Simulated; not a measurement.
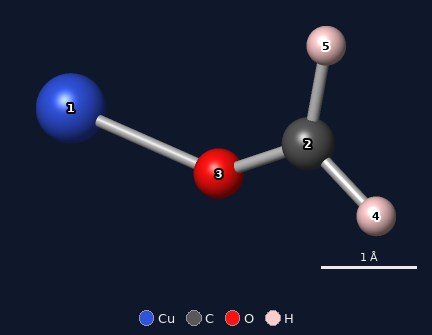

The structure as given in the input (ball-and-stick view, seen at a tilt; atoms are numbered from 1 in the order of the input). Sticks mark near contacts. Bond lengths as drawn: Cu–O 1.93 Å, C–H 1.10 Å and C–O 1.21 Å.

Geometry relaxation of CH2CuO (charge +1)

- system: CH2CuO, charge +1
- method: RKS PBE-D4/def2-SVP

Figures and captions count atoms from 1; the log counts them from 0 in places.

The input:
```yaml
crystal:
  periodic: [false, false, false]
  atoms:
    - {symbol: Cu, position_ang: [-0.035100, 0.140100, -2.381000]}
    - {symbol: C, position_ang: [0.022400, -0.038200, 0.607900]}
    - {symbol: O, position_ang: [-0.439400, 0.170100, -0.495600]}
    - {symbol: H, position_ang: [-0.601400, 0.110400, 1.495700]}
    - {symbol: H, position_ang: [1.053700, -0.382500, 0.773000]}
basis:
  gaussian: {orbitals: def2-SVP}
total_charge: 1
hamiltonian: {xc: pbe, dispersion: d4}
relax: {f_tol: 0.03, max_steps: 250}
```

Hardware: 4 threads of Arm Neoverse V2, 23 GiB of memory available, shared host.

Launched with:
```bash
dft run in.yaml --threads 4 --pin off --events-out ev --progress --plain --max-ram 9574MiB
```

Output:
```
Functional definition: PBE
  name "PBE"
  cite "Perdew, Burke & Ernzerhof, Phys. Rev. Lett. 77, 3865 (1996) doi:10.1103/PhysRevLett.77.3865"
  parent pbe
  parameter kappa = 0.804
  parameter beta = 0.06672455060314922
  exchange = pbe_x(kappa = kappa, mu = beta*pi^2/3)
  correlation = pbe_c(beta = beta)
801 factors; their error is unknown
mean field evaluation 1: about -47709.3296 eV, gradient 1.1e2 eV
mean field evaluation 2: about -46828.1811 eV, gradient 3.0e2 eV
mean field evaluation 4: about -47689.1403 eV, gradient 1.2e2 eV
mean field evaluation 8: about -47730.4009 eV, gradient 8.7e-3 eV
mean field -47730.36617112 eV, -1754.0586039847 hartree, gradient 1.4e-5 eV, S^2 0.000000; 0 other end points of the search recorded, 0 dependent functions left out
the calculation of the forces begins
reference -47730.36624429 eV, -1754.0586066735 hartree; 22, 22 occupied and 47, 47 virtual orbitals, 801 factors
relax step   1: F+E_penalty+E_count = -47730.42388216 eV  Δ(F+E_penalty+E_count) = +0.000e0 eV  max|allowed force component| = 1.725e0 eV/Å  Δτ_max = 0.0000 Å  (50 SCF iters, accepted)
these checks for a lower state are left out or cut short: starts, cluster_reference, orbital_swaps, neighbouring_geometries, increment
801 factors; their error is unknown
mean field evaluation 16: about -47730.3946 eV, gradient 1.4e-1 eV
mean field -47730.39460764 eV, -1754.0596490073 hartree, gradient 1.0e-5 eV, S^2 0.000000; 0 other end points of the search recorded, 0 dependent functions left out
the calculation of the forces begins
reference -47730.39468136 eV, -1754.0596517166 hartree; 22, 22 occupied and 47, 47 virtual orbitals, 801 factors
relax step   2: F+E_penalty+E_count = -47730.45224958 eV  Δ(F+E_penalty+E_count) = -2.837e-2 eV  max|allowed force component| = 5.605e-1 eV/Å  Δτ_max = 0.0218 Å  (31 SCF iters, accepted)
these checks for a lower state are left out or cut short: starts, cluster_reference, orbital_swaps, neighbouring_geometries, increment
801 factors; their error is unknown
mean field -47730.38620606 eV, -1754.0593402548 hartree, gradient 1.5e-5 eV, S^2 0.000000; 0 other end points of the search recorded, 0 dependent functions left out
the calculation of the forces begins
reference -47730.38628040 eV, -1754.0593429869 hartree; 22, 22 occupied and 47, 47 virtual orbitals, 801 factors
relax step   3: F+E_penalty+E_count = -47730.44383490 eV  Δ(F+E_penalty+E_count) = +8.415e-3 eV  max|allowed force component| = 5.878e-1 eV/Å  Δτ_max = 0.0534 Å  (30 SCF iters, rejected (line search))
these checks for a lower state are left out or cut short: starts, cluster_reference, orbital_swaps, neighbouring_geometries, increment
801 factors; their error is unknown
mean field evaluation 32: about -47730.4076 eV, gradient 9.3e-4 eV
mean field -47730.40756932 eV, -1754.0601253404 hartree, gradient 1.0e-5 eV, S^2 0.000000; 0 other end points of the search recorded, 0 dependent functions left out
the calculation of the forces begins
reference -47730.40764370 eV, -1754.0601280737 hartree; 22, 22 occupied and 47, 47 virtual orbitals, 801 factors
relax step   4: F+E_penalty+E_count = -47730.46536646 eV  Δ(F+E_penalty+E_count) = -1.312e-2 eV  max|allowed force component| = 6.881e-2 eV/Å  Δτ_max = 0.0266 Å  (31 SCF iters, accepted)
these checks for a lower state are left out or cut short: starts, cluster_reference, orbital_swaps, neighbouring_geometries, increment
801 factors; their error is unknown
mean field -47730.40803418 eV, -1754.0601424236 hartree, gradient 7.9e-6 eV, S^2 0.000000; 0 other end points of the search recorded, 0 dependent functions left out
the calculation of the forces begins
reference -47730.40810874 eV, -1754.0601451635 hartree; 22, 22 occupied and 47, 47 virtual orbitals, 801 factors
relax step   5: F+E_penalty+E_count = -47730.46588911 eV  Δ(F+E_penalty+E_count) = -5.226e-4 eV  max|allowed force component| = 5.722e-2 eV/Å  Δτ_max = 0.0076 Å  (31 SCF iters, accepted)
these checks for a lower state are left out or cut short: starts, cluster_reference, orbital_swaps, neighbouring_geometries, increment
801 factors; their error is unknown
mean field -47730.40815326 eV, -1754.0601467995 hartree, gradient 2.0e-5 eV, S^2 0.000000; 0 other end points of the search recorded, 0 dependent functions left out
the calculation of the forces begins
reference -47730.40822790 eV, -1754.0601495426 hartree; 22, 22 occupied and 47, 47 virtual orbitals, 801 factors
relax step   6: F+E_penalty+E_count = -47730.46603458 eV  Δ(F+E_penalty+E_count) = -1.455e-4 eV  max|allowed force component| = 5.123e-2 eV/Å  Δτ_max = 0.0033 Å  (23 SCF iters, accepted)
these checks for a lower state are left out or cut short: starts, cluster_reference, orbital_swaps, neighbouring_geometries, increment
801 factors; their error is unknown
mean field -47730.40873041 eV, -1754.0601680094 hartree, gradient 1.1e-5 eV, S^2 0.000000; 0 other end points of the search recorded, 0 dependent functions left out
the calculation of the forces begins
reference -47730.40880554 eV, -1754.0601707705 hartree; 22, 22 occupied and 47, 47 virtual orbitals, 801 factors
relax step   7: F+E_penalty+E_count = -47730.46672342 eV  Δ(F+E_penalty+E_count) = -6.888e-4 eV  max|allowed force component| = 8.654e-3 eV/Å  Δτ_max = 0.0182 Å  (30 SCF iters, accepted)
```

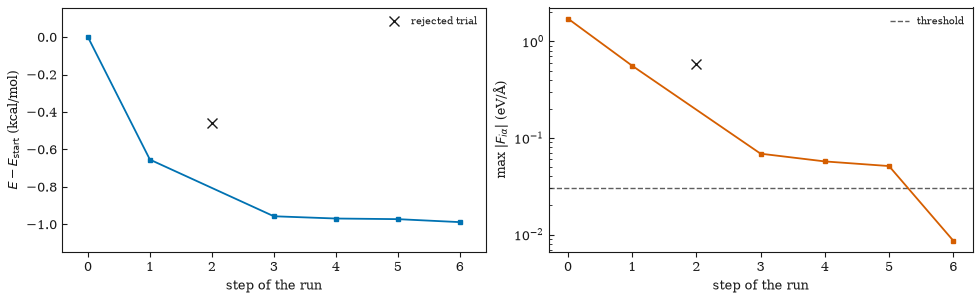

Progress of the relaxation, step by step (the first geometry is step 0 here and step 1 in the log).

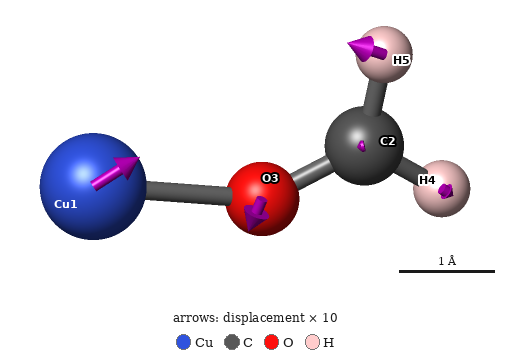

The starting structure with the displacements as pink arrows, magnified 10 times (ball-and-stick view, seen at a tilt). The two geometries are laid on each other by the best rigid fit. After 6 geometry steps the energy has fallen by 0.99 kcal/mol. Largest force component: 1.7 eV/Å at the start, 0.0087 eV/Å at the end. The line search rejected the trial step at point 2 (counted from 0) and went back. The atom that moves furthest after the best rigid fit is Cu1 (0.058 Å). Largest moves by element: Cu 0.058 Å, H 0.047 Å, O 0.041 Å, C 0.008 Å. Distances before and after: Cu1–O3 1.928 → 1.882 Å, C2–H4 1.095 → 1.116 Å, C2–O3 1.214 → 1.235 Å. Among the angles that change: Cu1–O3–C2 143.7° → 139.8°. (Atoms are counted from 1 in the order of the input.)

```
801 factors; their error is unknown
mean field -47730.40873041 eV, -1754.0601680094 hartree, gradient 1.3e-5 eV, S^2 0.000000; 1 other end points of the search recorded, 0 dependent functions left out
the calculation of the forces begins
reference -47730.40880554 eV, -1754.0601707705 hartree; 22, 22 occupied and 47, 47 virtual orbitals, 801 factors
Total energy: -47730.46679855 eV, -1754.0623019743 hartree
Atom 0 at    -0.006945     0.129474    -2.330972 Å, force     0.001460    -0.000346     0.004204 eV/Å
Atom 1 at     0.019963    -0.039205     0.600340 Å, force    -0.008654     0.003074    -0.007715 eV/Å
Atom 2 at    -0.476364     0.181736    -0.508747 Å, force     0.002061    -0.001537     0.004931 eV/Å
Atom 3 at    -0.610229     0.113818     1.508702 Å, force     0.000789     0.000119     0.000728 eV/Å
Atom 4 at     1.073775    -0.385923     0.730676 Å, force     0.004344    -0.001310    -0.002148 eV/Å
Dipole moment:     0.258984    -0.089125     0.098345 e Å
```

Trajectory as extended XYZ (Å, eV, eV/Å), 7 frames, from step=1 to step=7:
```
5
Properties=species:S:1:pos:R:3:forces:R:3 step=1 energy=-47730.42388
Cu   -0.0351    0.1401   -2.3810   -0.0427  -0.0068   0.4086
C     0.0224   -0.0382    0.6079    0.5232  -0.2454   0.7431
O    -0.4394    0.1701   -0.4956   -0.5937   0.2949  -1.7249
H    -0.6014    0.1104    1.4957   -0.4997   0.1430   0.5582
H     1.0537   -0.3825    0.7730    0.6128  -0.1857   0.0150
5
Properties=species:S:1:pos:R:3:forces:R:3 step=2 energy=-47730.45225
Cu   -0.0303    0.1435   -2.3742   -0.0290  -0.0108   0.3118
C     0.0167   -0.0593    0.6069    0.3031   0.2821   0.2039
O    -0.4484    0.1709   -0.5071   -0.1893  -0.0258  -0.5605
H    -0.6088    0.1255    1.5073   -0.1870  -0.0771   0.0880
H     1.0710   -0.3807    0.7671    0.1022  -0.1685  -0.0432
5
Properties=species:S:1:pos:R:3:forces:R:3 step=3 energy=-47730.44383 accepted=F
Cu   -0.0303    0.1311   -2.3637   -0.0020  -0.0027   0.1687
C     0.0342   -0.0089    0.6085   -0.3026  -0.5878  -0.2335
O    -0.4550    0.1784   -0.5176    0.2589   0.1034   0.4454
H    -0.6302    0.1001    1.5153    0.2702   0.1718  -0.3233
H     1.0815   -0.4008    0.7575   -0.2244   0.3152  -0.0573
5
Properties=species:S:1:pos:R:3:forces:R:3 step=4 energy=-47730.46537
Cu   -0.0261    0.1375   -2.3486    0.0110  -0.0079   0.0688
C     0.0231   -0.0429    0.6045    0.0412   0.0333  -0.0350
O    -0.4554    0.1742   -0.5126   -0.0359  -0.0002  -0.0219
H    -0.6169    0.1181    1.5042   -0.0205  -0.0091   0.0029
H     1.0755   -0.3870    0.7526    0.0042  -0.0160  -0.0148
5
Properties=species:S:1:pos:R:3:forces:R:3 step=5 energy=-47730.46589
Cu   -0.0241    0.1360   -2.3414    0.0216  -0.0074   0.0022
C     0.0239   -0.0402    0.6034    0.0038  -0.0105  -0.0493
O    -0.4578    0.1751   -0.5133   -0.0249   0.0093   0.0572
H    -0.6179    0.1169    1.5033    0.0071   0.0016  -0.0047
H     1.0761   -0.3879    0.7480   -0.0076   0.0070  -0.0054
5
Properties=species:S:1:pos:R:3:forces:R:3 step=6 energy=-47730.46603
Cu   -0.0223    0.1352   -2.3389    0.0225  -0.0069  -0.0133
C     0.0236   -0.0399    0.6029    0.0047  -0.0142  -0.0334
O    -0.4597    0.1757   -0.5129   -0.0307   0.0123   0.0512
H    -0.6174    0.1166    1.5034    0.0103   0.0013  -0.0031
H     1.0760   -0.3877    0.7454   -0.0069   0.0074  -0.0015
5
Properties=species:S:1:pos:R:3:forces:R:3 step=7 energy=-47730.46672
Cu   -0.0069    0.1295   -2.3310    0.0015  -0.0003   0.0042
C     0.0200   -0.0392    0.6003   -0.0087   0.0031  -0.0077
O    -0.4764    0.1817   -0.5087    0.0021  -0.0015   0.0049
H    -0.6102    0.1138    1.5087    0.0008   0.0001   0.0007
H     1.0738   -0.3859    0.7307    0.0043  -0.0013  -0.0021
```

Summary:

```tsv
quantity	value
outcome	converged
total energy	−47730.4668 eV
mean-field energy	−47730.4088 eV
dispersion energy	−0.0580 eV
SCF solution under orbital rotations	stable
largest force (length of the vector) at the end	0.012 eV/Å
wall time	4.6 s (CPU time 15 s)
peak memory	0.13 GiB
```
